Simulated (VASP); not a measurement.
# Structure of MnS

MnS in the tetragonal space group I4̄m2; a = 3.989 Å and c = 5.512 Å. Cell and atoms were relaxed with PBEsol+U in VASP.

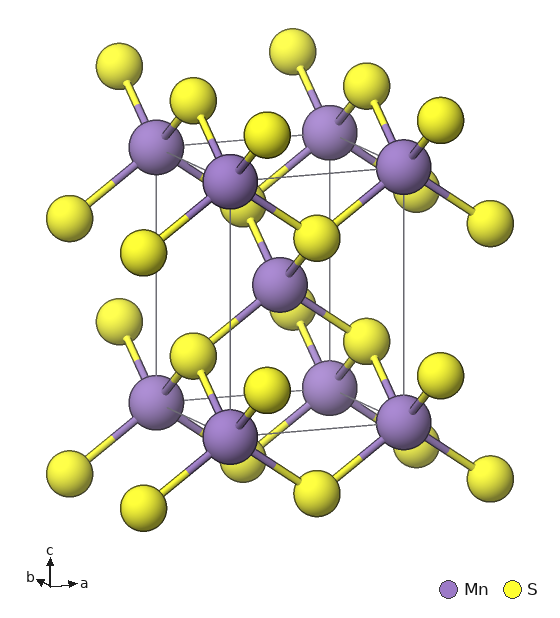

The frame is the conventional cell. Atoms beyond the cell are drawn where they complete the neighbours of those inside.

Around each Mn lie four S, at the corners of a tetrahedron, 2.42 Å away. The MnS₄ tetrahedra share corners with one another. Each S is bound to four Mn. The bonds link all atoms into one three-dimensional net.

The conventional cell holds 2 formula units in 87.7 Å³, which makes a density of 3.29 g/cm³.

The run (VASP, cell relaxation, PBEsol+U, spin-polarised, MnS, 4 atoms, k-mesh 8×8×8, cutoff 400 eV) took 12 min on 4 MPI ranks of AMD EPYC 7R43 (Zen 3), shared host.
